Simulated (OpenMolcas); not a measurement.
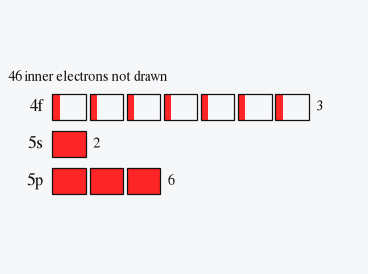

*The outer shells of the leading configuration of the lowest level: a box for each of the 2l + 1 orbitals, shaded by the share of the shell that is filled, with the electron count at the right.*

# Nd³⁺: multiconfigurational calculation (part 1 of 2)

- system: Nd³⁺, among 6 point charges of −2 e at 2.71 Å, octahedron (Oh), whose field is part of the energies.
- method: state-averaged CASSCF, active space 3 electrons in the shell 4f, basis ANO-RCC-VDZP, DKH2 scalar Hamiltonian, spin-orbit coupling by RASSI with atomic mean-field integrals (OpenMolcas)

### Input
```
&GATEWAY
Coord
1

Nd 0.0 0.0 0.0
Basis=ANO-RCC-VDZP
Group=XYZ
NoMove
AngMom=0.0 0.0 0.0
AMFI
XField
3 Angstrom 0
2.710000 0.000000 0.000000 -2.000000
0.000000 2.710000 0.000000 -2.000000
0.000000 0.000000 2.710000 -2.000000
&SEWARD
&RASSCF
FileOrb=start.orb
Symmetry=2
Spin=4
nActEl=3 0 0
Inactive=15 12
Ras2=0 7
CIRoot=35 35 1
SDav=35
CIMx=300
Iter=120 100
PrWF=0.3
OrbListing=Nothing
MaxOrb=0
>>> COPY $Project.JobIph JOB001
&RASSCF
FileOrb=start.orb
Symmetry=2
Spin=2
nActEl=3 0 0
Inactive=15 12
Ras2=0 7
CIRoot=112 112 1
SDav=112
CIMx=300
Iter=120 100
PrWF=0.3
OrbListing=Nothing
MaxOrb=0
CIOnly
>>> COPY $Project.JobIph JOB002
&RASSI
NrOfJobIphs=2 35 89
1 2 3 4 5 6 7 8 9 10 11 12 13 14 15 16 17 18 19 20 21 22 23 24 25 26 27
28 29 30 31 32 33 34 35
1 2 3 4 5 6 7 8 9 10 11 12 13 14 15 16 17 18 19 20 21 22 23 24 25 26 27
28 29 30 31 32 33 34 35 36 37 38 39 40 41 42 43 44 45 46 47 48 49 50 51
52 53 54 55 56 57 58 59 60 61 62 63 64 65 66 67 68 69 70 71 72 73 74 75
76 77 78 79 80 81 82 83 84 85 86 87 88 89
IphNames
JOB001
JOB002
EJob
SpinOrbit
DIPRint=1.0
SOCoupling=1000.0
Subsets=2
Property=9
'ANGMOM' 1 'ANGMOM' 2 'ANGMOM' 3 'MLTPL  1' 1 'MLTPL  1' 2 'MLTPL  1' 3
'AMFI' 1 'AMFI' 2 'AMFI' 3
SOProperty=3
'ANGMOM' 1 'ANGMOM' 2 'ANGMOM' 3
```

The file start.orb holds starting orbitals from an earlier step. A driver script formed the levels outside the program, from RASSI's spin-orbit matrix and the active-space energies, averaged over the components of each term or state.

Hardware: 1 thread of Arm Neoverse N1, 24 GiB of memory available, shared host.

Run as:
```bash
OMP_NUM_THREADS=1 MOLCAS_MEM=2252 MOLCAS_PROJECT=a pymolcas a.inp > a.log  # once for each step of the input, in one work folder
```

### The program's output (extracts)
```
--- SEWARD ---
Basis set label: ND.ANO-RCC...7S6P4D2F1G.

      Electronic valence basis set:
      ------------------
      Associated Effective Charge  60.000000 au
      Associated Actual Charge     60.000000 au
      Nuclear Model: Point charge

      Shell  nPrim  nBasis  Cartesian Spherical Contaminant
         s      25       7        X
         p      22       6        X
         d      15       4                 X
         f      11       2                 X
         g       4       1                 X
                  Relativistic Douglas-Kroll-Hess integrals:
                    - DKH order of Hamiltonian: 2
                    - DKH order of Properties : 0
                  Atomic mean-field integrals
--- RASSCF ---
Wave function specifications:
      -----------------------------

      Number of closed shell electrons          54
      Number of electrons in active shells       3
      Max number of holes in RAS1 space          0
      Max nr of electrons in RAS3 space          0
      Number of inactive orbitals               27
      Number of active orbitals                  7
      Number of secondary orbitals              34
      Spin quantum number                      1.5
      State symmetry                             2
Orbital specifications:
      -----------------------

      Symmetry species                           1   2
                                                ag  au
      Frozen orbitals                            0   0
      Inactive orbitals                         15  12
      Active orbitals                            0   7
      RAS1 orbitals                              0   0
      RAS2 orbitals                              0   7
      RAS3 orbitals                              0   0
      Secondary orbitals                        21  13
      Deleted orbitals                           0   0
      Number of basis functions                 36  32
      Number of CSFs                            35
      Number of root(s) required                35
      Iter CI   SX   CI       RASSCF       Energy    max ROT     max BLB   max BLB  Level Ln srch  Step   QN
          iter iter root      energy       change     param      element    value   shift minimum  type update
 Nr of preliminary CI iterations:   1
      Total energies have been shifted. Add                -9000.00 au
        1   1    8    0  -621.60966999    0.00E+00  -8.58E-02   10  23 2 -2.03E-01*  0.23   0.00    SX    NO
        2   1    8    0  -621.69083938   -8.12E-02*  3.98E-02   13  26 1  7.03E-02*  0.50   0.00    SX    NO
        3   1    8    0  -621.69979823   -8.96E-03* -8.59E-03   14  27 1 -1.86E-02*  0.42   0.00    SX    NO
        4   1    7    0  -621.70058412   -7.86E-04* -3.99E-03   13  26 1  6.46E-03*  0.45   0.00    SX    NO
        5   1    7    0  -621.70067145   -8.73E-05* -1.15E-03   14  27 1 -2.06E-03*  0.44   0.79    QN   YES
        6   1    6    0  -621.70068219   -1.07E-05* -3.12E-04   11  21 2  5.13E-04*  0.44   1.10    QN   YES
        7   1    6    0  -621.70068274   -5.42E-07* -1.53E-04   12  16 2  1.17E-04*  0.44   1.06    QN   YES
        8   1    5    0  -621.70068280   -6.11E-08*  4.37E-05   12  16 2  3.43E-05   0.44   0.92    QN   YES
        9   1    5    0  -621.70068280   -6.60E-09   1.03E-05   12  16 2  1.60E-05   0.44   1.34    QN   YES
      Convergence after  9 iterations
       10   1    5    0  -621.70068280   -9.46E-10   1.03E-05   12  16 2  2.75E-06   0.44   1.34    QN   YES
      Natural orbitals and occupation numbers for root  1
      sym 2:   0.842668   0.000000   0.157332   0.842668   0.842668   0.157332   0.157332
      Natural orbitals and occupation numbers for root  2
      sym 2:   0.678349   0.661570   0.062666   0.335824   0.516213   0.428097   0.317281
      Natural orbitals and occupation numbers for root  3
      sym 2:   0.683338   0.300218   0.321390   0.427509   0.530015   0.070874   0.666657
::    RASSCF root number  1 Total energy:  -9621.76771238
::    RASSCF root number  2 Total energy:  -9621.76769534
::    RASSCF root number  3 Total energy:  -9621.76769534
::    RASSCF root number  4 Total energy:  -9621.76769534
::    RASSCF root number  5 Total energy:  -9621.76768702
::    RASSCF root number  6 Total energy:  -9621.76768702
::    RASSCF root number  7 Total energy:  -9621.76698396
::    RASSCF root number  8 Total energy:  -9621.76698396
::    RASSCF root number  9 Total energy:  -9621.76698396
::    RASSCF root number 10 Total energy:  -9621.76690477
::    RASSCF root number 11 Total energy:  -9621.76690477
::    RASSCF root number 12 Total energy:  -9621.76690477
::    RASSCF root number 13 Total energy:  -9621.76679554
::    RASSCF root number 14 Total energy:  -9621.70106676
::    RASSCF root number 15 Total energy:  -9621.70106676
::    RASSCF root number 16 Total energy:  -9621.70106676
::    RASSCF root number 17 Total energy:  -9621.70071000
::    RASSCF root number 18 Total energy:  -9621.70055732
::    RASSCF root number 19 Total energy:  -9621.70055732
::    RASSCF root number 20 Total energy:  -9621.70055732
::    RASSCF root number 21 Total energy:  -9621.69999815
::    RASSCF root number 22 Total energy:  -9621.66370583
::    RASSCF root number 23 Total energy:  -9621.66370583
::    RASSCF root number 24 Total energy:  -9621.66370583
::    RASSCF root number 25 Total energy:  -9621.66254076
::    RASSCF root number 26 Total energy:  -9621.66254076
::    RASSCF root number 27 Total energy:  -9621.66201399
::    RASSCF root number 28 Total energy:  -9621.66201399
::    RASSCF root number 29 Total energy:  -9621.66201399
::    RASSCF root number 30 Total energy:  -9621.66127425
--- RASSCF ---
Wave function specifications:
      -----------------------------

      Number of closed shell electrons          54
      Number of electrons in active shells       3
      Max number of holes in RAS1 space          0
      Max nr of electrons in RAS3 space          0
      Number of inactive orbitals               27
      Number of active orbitals                  7
      Number of secondary orbitals              34
      Spin quantum number                      0.5
      State symmetry                             2
Orbital specifications:
      -----------------------

      Symmetry species                           1   2
                                                ag  au
      Frozen orbitals                            0   0
      Inactive orbitals                         15  12
      Active orbitals                            0   7
      RAS1 orbitals                              0   0
      RAS2 orbitals                              0   7
      RAS3 orbitals                              0   0
      Secondary orbitals                        21  13
      Deleted orbitals                           0   0
      Number of basis functions                 36  32
      Number of CSFs                           112
      Number of root(s) required               112
      Iter CI   SX   CI       RASSCF       Energy    max ROT     max BLB   max BLB  Level Ln srch  Step   QN
          iter iter root      energy       change     param      element    value   shift minimum  type update
 Nr of preliminary CI iterations:   1
        1   1    0    0 -9621.59997317    0.00E+00   0.00E+00   17  31 2 -6.62E-03*  0.00   0.00    SX    NO
      Natural orbitals and occupation numbers for root  1
      sym 2:   0.438835   0.481079   0.407144   0.410037   0.415980   0.414413   0.432510
      Natural orbitals and occupation numbers for root  2
      sym 2:   0.403212   0.479873   0.427601   0.419099   0.417155   0.410765   0.442296
      Natural orbitals and occupation numbers for root  3
      sym 2:   0.403457   0.478091   0.439357   0.425411   0.402444   0.430401   0.420839
::    RASSCF root number  1 Total energy:  -9621.70201812
::    RASSCF root number  2 Total energy:  -9621.70201812
::    RASSCF root number  3 Total energy:  -9621.70201812
::    RASSCF root number  4 Total energy:  -9621.70188894
::    RASSCF root number  5 Total energy:  -9621.70188894
::    RASSCF root number  6 Total energy:  -9621.70188894
::    RASSCF root number  7 Total energy:  -9621.70148572
::    RASSCF root number  8 Total energy:  -9621.70148572
::    RASSCF root number  9 Total energy:  -9621.70142362
::    RASSCF root number 10 Total energy:  -9621.70142362
::    RASSCF root number 11 Total energy:  -9621.70142362
::    RASSCF root number 12 Total energy:  -9621.68012647
::    RASSCF root number 13 Total energy:  -9621.68012647
::    RASSCF root number 14 Total energy:  -9621.68010893
::    RASSCF root number 15 Total energy:  -9621.68010893
::    RASSCF root number 16 Total energy:  -9621.68010893
::    RASSCF root number 17 Total energy:  -9621.68009369
::    RASSCF root number 18 Total energy:  -9621.68009369
::    RASSCF root number 19 Total energy:  -9621.68009369
::    RASSCF root number 20 Total energy:  -9621.68006624
::    RASSCF root number 21 Total energy:  -9621.66901961
::    RASSCF root number 22 Total energy:  -9621.66901961
::    RASSCF root number 23 Total energy:  -9621.66901961
::    RASSCF root number 24 Total energy:  -9621.66888155
::    RASSCF root number 25 Total energy:  -9621.66888155
::    RASSCF root number 26 Total energy:  -9621.66888155
::    RASSCF root number 27 Total energy:  -9621.66833360
::    RASSCF root number 28 Total energy:  -9621.66799547
::    RASSCF root number 29 Total energy:  -9621.66799547
::    RASSCF root number 30 Total energy:  -9621.66799547
```

(Continued in part 2.) Outcome of the run: converged.

The OpenMolcas run behind this took 47 s on one thread of Arm Neoverse N1. The machine was shared, so the time is rough.
